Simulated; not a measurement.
**Geometry relaxation of CH4AlBrO (part 1 of 2)**

System: CH4AlBrO.
Method: RKS PBE0-D4/def2-TZVP.

Figures and captions count atoms from 1; the log counts them from 0 in places.

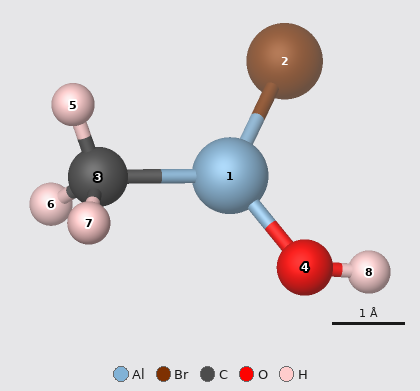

Fig. 1: The starting structure (ball-and-stick view, seen at a tilt; atoms are numbered from 1 in the order of the input). Sticks mark near contacts. Bond lengths as drawn: Al–Br 2.27 Å, Al–C 1.93 Å, Al–O 1.69 Å, C–H 1.09 Å and H–O 0.96 Å.

## Results in brief

| quantity | value |
| --- | --- |
| outcome | converged |
| total energy | −79783.3131 eV |
| mean-field energy | −79783.1844 eV |
| dispersion energy | −0.1287 eV |
| SCF solution under orbital rotations | stable |
| largest force (length of the vector) at the end | 0.004 eV/Å |
| dipole moment | 0.75 D |
| hardware | 8 threads of Arm Neoverse V1, 23 GiB of memory available, shared host |
| wall time | 29 s (CPU time 3.3 min) |
| peak memory | 0.5 GiB |

## The input
```yaml
crystal:
  periodic: [false, false, false]
  atoms:
    - {symbol: Al, position_ang: [-0.546283, 0.374110, 0.051385]}
    - {symbol: Br, position_ang: [-0.575124, 2.610694, -0.348103]}
    - {symbol: C, position_ang: [0.722021, -0.403728, 1.281288]}
    - {symbol: O, position_ang: [-1.787919, -0.563015, -0.614477]}
    - {symbol: H, position_ang: [1.718963, 0.023492, 1.149393]}
    - {symbol: H, position_ang: [0.421872, -0.210217, 2.315348]}
    - {symbol: H, position_ang: [0.785182, -1.486577, 1.150333]}
    - {symbol: H, position_ang: [-2.477128, -0.196652, -1.166391]}
basis:
  gaussian: {orbitals: def2-TZVP}
hamiltonian: {xc: pbe0, dispersion: d4}
relax: {f_tol: 0.005, max_steps: 200}
```

Command:
```bash
dft run in.yaml --threads 8 --pin off --events-out ev --progress --plain --max-ram 19148MiB
```

## Output
```
Functional definition: PBE0
  name "PBE0"
  cite "Adamo & Barone, J. Chem. Phys. 110, 6158 (1999) doi:10.1063/1.478522"
  cite "Perdew, Burke & Ernzerhof, Phys. Rev. Lett. 77, 3865 (1996) doi:10.1103/PhysRevLett.77.3865"
  parent pbe
  parameter a = 0.25
  parameter kappa = 0.804
  parameter beta = 0.06672455060314922
  exchange = (1 - a)*pbe_x(kappa = kappa, mu = beta*pi^2/3) + a*exact_x
  correlation = pbe_c(beta = beta)
1199 factors; their error is unknown
mean field evaluation 1: about -79772.1690 eV, gradient 7.5e1 eV
mean field evaluation 2: about -79754.7295 eV, gradient 1.2e2 eV
mean field evaluation 4: about -79782.6348 eV, gradient 6.5e0 eV
mean field evaluation 8: about -79783.1742 eV, gradient 4.6e-1 eV
mean field evaluation 16: about -79783.1744 eV, gradient 5.3e-5 eV
mean field -79783.17444403 eV, -2931.9775818402 hartree, gradient 5.3e-5 eV, S^2 0.000000; 0 other end points of the search recorded, 0 dependent functions left out
the calculation of the forces begins
reference -79783.17447368 eV, -2931.9775829296 hartree; 33, 33 occupied and 138, 138 virtual orbitals, 1199 factors
relax step   1: F+E_penalty+E_count = -79783.30299310 eV  Δ(F+E_penalty+E_count) = +0.000e0 eV  max|allowed force component| = 2.108e-1 eV/Å  Δτ_max = 0.0000 Å  (27 SCF iters, accepted)
these checks for a lower state are left out or cut short: starts, cluster_reference, orbital_swaps, neighbouring_geometries, increment
1199 factors; their error is unknown
mean field -79783.17982206 eV, -2931.9777794792 hartree, gradient 2.6e-5 eV, S^2 0.000000; 0 other end points of the search recorded, 0 dependent functions left out
[... from here on the field's lines of each further geometry are left out, up to the last ...]
relax step   2: F+E_penalty+E_count = -79783.30828919 eV  Δ(F+E_penalty+E_count) = -5.296e-3 eV  max|allowed force component| = 1.579e-1 eV/Å  Δτ_max = 0.0727 Å  (30 SCF iters, accepted)
relax step   3: F+E_penalty+E_count = -79783.31119983 eV  Δ(F+E_penalty+E_count) = -2.911e-3 eV  max|allowed force component| = 7.955e-2 eV/Å  Δτ_max = 0.0233 Å  (31 SCF iters, accepted)
relax step   4: F+E_penalty+E_count = -79783.31160406 eV  Δ(F+E_penalty+E_count) = -4.042e-4 eV  max|allowed force component| = 6.455e-2 eV/Å  Δτ_max = 0.0101 Å  (32 SCF iters, accepted)
relax step   5: F+E_penalty+E_count = -79783.31175670 eV  Δ(F+E_penalty+E_count) = -1.526e-4 eV  max|allowed force component| = 6.789e-2 eV/Å  Δτ_max = 0.0120 Å  (32 SCF iters, accepted)
relax step   6: F+E_penalty+E_count = -79783.31215193 eV  Δ(F+E_penalty+E_count) = -3.952e-4 eV  max|allowed force component| = 2.253e-2 eV/Å  Δτ_max = 0.0206 Å  (31 SCF iters, accepted)
relax step   7: F+E_penalty+E_count = -79783.31233321 eV  Δ(F+E_penalty+E_count) = -1.813e-4 eV  max|allowed force component| = 4.553e-3 eV/Å  Δτ_max = 0.0211 Å  (31 SCF iters, accepted)
relax step   8: F+E_penalty+E_count = -79783.31242984 eV  Δ(F+E_penalty+E_count) = -9.663e-5 eV  max|allowed force component| = 6.918e-2 eV/Å  Δτ_max = 0.0565 Å  (30 SCF iters, accepted)
relax step   9: F+E_penalty+E_count = -79783.31258302 eV  Δ(F+E_penalty+E_count) = -1.532e-4 eV  max|allowed force component| = 3.672e-2 eV/Å  Δτ_max = 0.0071 Å  (32 SCF iters, accepted)
relax step  10: F+E_penalty+E_count = -79783.31273745 eV  Δ(F+E_penalty+E_count) = -1.544e-4 eV  max|allowed force component| = 1.105e-2 eV/Å  Δτ_max = 0.0130 Å  (32 SCF iters, accepted)
relax step  11: F+E_penalty+E_count = -79783.31286977 eV  Δ(F+E_penalty+E_count) = -1.323e-4 eV  max|allowed force component| = 1.794e-2 eV/Å  Δτ_max = 0.0333 Å  (30 SCF iters, accepted)
relax step  12: F+E_penalty+E_count = -79783.31272045 eV  Δ(F+E_penalty+E_count) = +1.493e-4 eV  max|allowed force component| = 7.602e-2 eV/Å  Δτ_max = 0.0609 Å  (30 SCF iters, rejected (line search))
relax step  13: F+E_penalty+E_count = -79783.31295703 eV  Δ(F+E_penalty+E_count) = -8.726e-5 eV  max|allowed force component| = 2.070e-2 eV/Å  Δτ_max = 0.0297 Å  (30 SCF iters, accepted)
relax step  14: F+E_penalty+E_count = -79783.31298716 eV  Δ(F+E_penalty+E_count) = -3.013e-5 eV  max|allowed force component| = 2.281e-2 eV/Å  Δτ_max = 0.0179 Å  (31 SCF iters, accepted)
relax step  15: F+E_penalty+E_count = -79783.31302333 eV  Δ(F+E_penalty+E_count) = -3.617e-5 eV  max|allowed force component| = 1.345e-2 eV/Å  Δτ_max = 0.0110 Å  (32 SCF iters, accepted)
relax step  16: F+E_penalty+E_count = -79783.31303532 eV  Δ(F+E_penalty+E_count) = -1.198e-5 eV  max|allowed force component| = 8.894e-3 eV/Å  Δτ_max = 0.0178 Å  (30 SCF iters, accepted)
relax step  17: F+E_penalty+E_count = -79783.31300518 eV  Δ(F+E_penalty+E_count) = +3.014e-5 eV  max|allowed force component| = 2.005e-2 eV/Å  Δτ_max = 0.0307 Å  (30 SCF iters, rejected (line search))
the calculation of the forces begins
reference -79783.18441640 eV, -2931.9779483179 hartree; 33, 33 occupied and 138, 138 virtual orbitals, 1199 factors
relax step  18: F+E_penalty+E_count = -79783.31305858 eV  Δ(F+E_penalty+E_count) = -2.326e-5 eV  max|allowed force component| = 3.751e-3 eV/Å  Δτ_max = 0.0140 Å  (32 SCF iters, accepted)
```

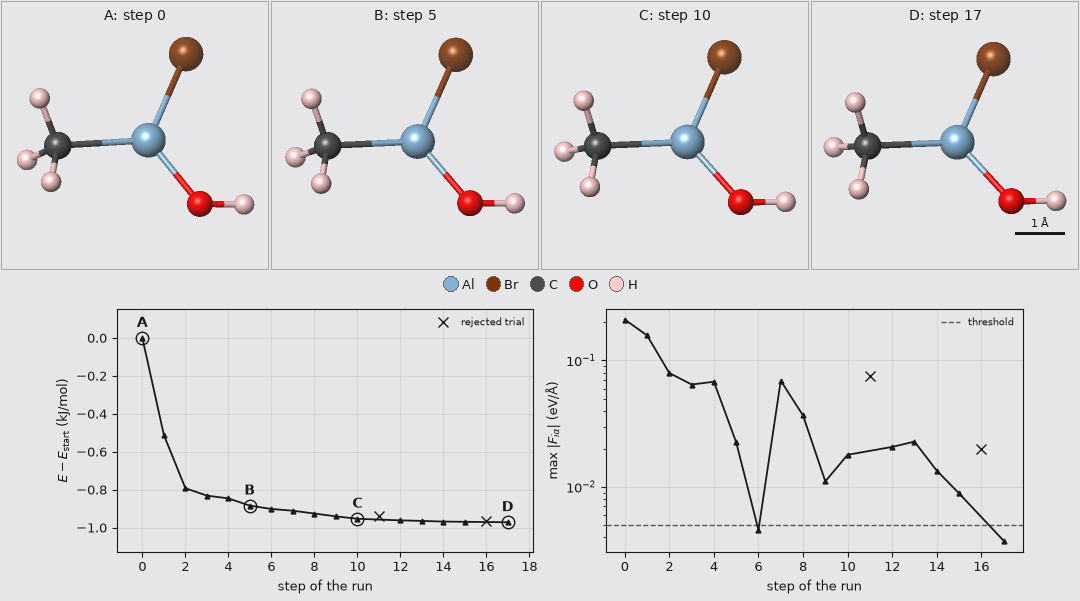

Fig. 2: Frames of the relaxation (ball-and-stick view, seen at a tilt) above the curves, on which the letters mark them (the first geometry is step 0 here and step 1 in the log).

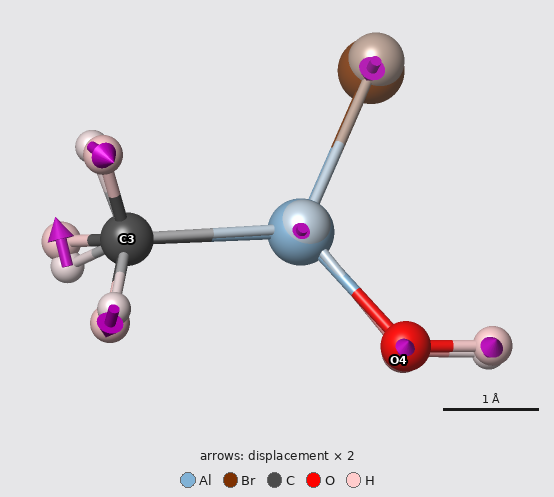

Fig. 3: Start (faint) and end (solid) with the displacements as pink arrows, magnified 2 times (ball-and-stick view, seen at a tilt). The two geometries are laid on each other by the best rigid fit. The largest moves after the best rigid fit, 0.27 Å, are those of H5 and H6. By element the largest moves are H 0.27 Å, Br 0.20 Å, O 0.11 Å, Al 0.09 Å, C 0.01 Å. Distances before and after: Al1–Br2 2.272 → 2.266 Å. Over 17 geometry steps the energy falls by 0.97 kJ/mol. The largest force component goes from 0.21 to 0.0038 eV/Å. The line search rejected the trial steps at points 11, 16 (counted from 0) and went back. (Atoms are counted from 1 in the order of the input.)

```
1199 factors; their error is unknown
mean field -79783.18438662 eV, -2931.9779472235 hartree, gradient 1.7e-5 eV, S^2 0.000000; 1 other end points of the search recorded, 0 dependent functions left out
the calculation of the forces begins
reference -79783.18441640 eV, -2931.9779483179 hartree; 33, 33 occupied and 138, 138 virtual orbitals, 1199 factors
Total energy: -79783.31308836 eV, -2931.9826769253 hartree
Atom 0 at    -0.601312     0.387070     0.122544 Å, force    -0.000063     0.001827    -0.001232 eV/Å
Atom 1 at    -0.700988     2.629110    -0.190325 Å, force    -0.000048    -0.000448     0.000361 eV/Å
Atom 2 at     0.714175    -0.405891     1.290780 Å, force     0.000963     0.001246     0.000867 eV/Å
Atom 3 at    -1.718703    -0.573575    -0.702781 Å, force    -0.000044    -0.003751     0.000920 eV/Å
Atom 4 at     1.726326    -0.159271     0.958547 Å, force    -0.000673    -0.000850     0.000492 eV/Å
Atom 5 at     0.611219    -0.020658     2.308925 Å, force     0.000033    -0.000615    -0.000738 eV/Å
Atom 6 at     0.614660    -1.492780     1.320189 Å, force     0.000107     0.000319    -0.000106 eV/Å
Atom 7 at    -2.383793    -0.215899    -1.289103 Å, force    -0.000275     0.002272    -0.000564 eV/Å
Dipole moment:     0.008196    -0.153601     0.022825 e Å
```

## Trajectory as extended XYZ (Å, eV, eV/Å), 18 frames, from step=1 to step=18
```
8
Properties=species:S:1:pos:R:3:forces:R:3 step=1 energy=-79783.30299
Al   -0.5463    0.3741    0.0514   -0.2108   0.0778   0.1811
Br   -0.5751    2.6107   -0.3481    0.0324  -0.0873  -0.0418
C     0.7220   -0.4037    1.2813    0.0974  -0.0540  -0.1020
O    -1.7879   -0.5630   -0.6145    0.1144   0.0308  -0.0202
H     1.7190    0.0235    1.1494    0.0016  -0.0087   0.0148
H     0.4219   -0.2102    2.3153   -0.0359   0.0307  -0.0196
H     0.7852   -1.4866    1.1503    0.0019   0.0067   0.0060
H    -2.4771   -0.1967   -1.1664   -0.0011   0.0040  -0.0183
8
Properties=species:S:1:pos:R:3:forces:R:3 step=2 energy=-79783.30829
Al   -0.5881    0.3904    0.1087   -0.0063  -0.0923  -0.1579
Br   -0.5775    2.6107   -0.3531   -0.0223  -0.0262   0.0328
C     0.7217   -0.4050    1.2840   -0.0173   0.0034   0.0160
O    -1.7606   -0.5695   -0.6507    0.0317   0.1106   0.1154
H     1.7204    0.0088    1.1221   -0.0401   0.0114  -0.0051
H     0.4506   -0.1984    2.3239    0.0340  -0.0134   0.0201
H     0.7658   -1.4894    1.1582   -0.0218   0.0218  -0.0035
H    -2.4707   -0.1994   -1.1744    0.0420  -0.0153  -0.0177
8
Properties=species:S:1:pos:R:3:forces:R:3 step=3 energy=-79783.31120
Al   -0.5774    0.3856    0.0942   -0.0591  -0.0405  -0.0357
Br   -0.5796    2.6094   -0.3492   -0.0034  -0.0266   0.0043
C     0.7218   -0.4047    1.2834    0.0086  -0.0110  -0.0146
O    -1.7742   -0.5667   -0.6320    0.0333   0.0796   0.0337
H     1.7196    0.0115    1.1254   -0.0162   0.0046  -0.0001
H     0.4472   -0.1998    2.3226    0.0109   0.0005   0.0078
H     0.7686   -1.4888    1.1573   -0.0107   0.0118  -0.0009
H    -2.4645   -0.1984   -1.1829    0.0366  -0.0184   0.0055
```
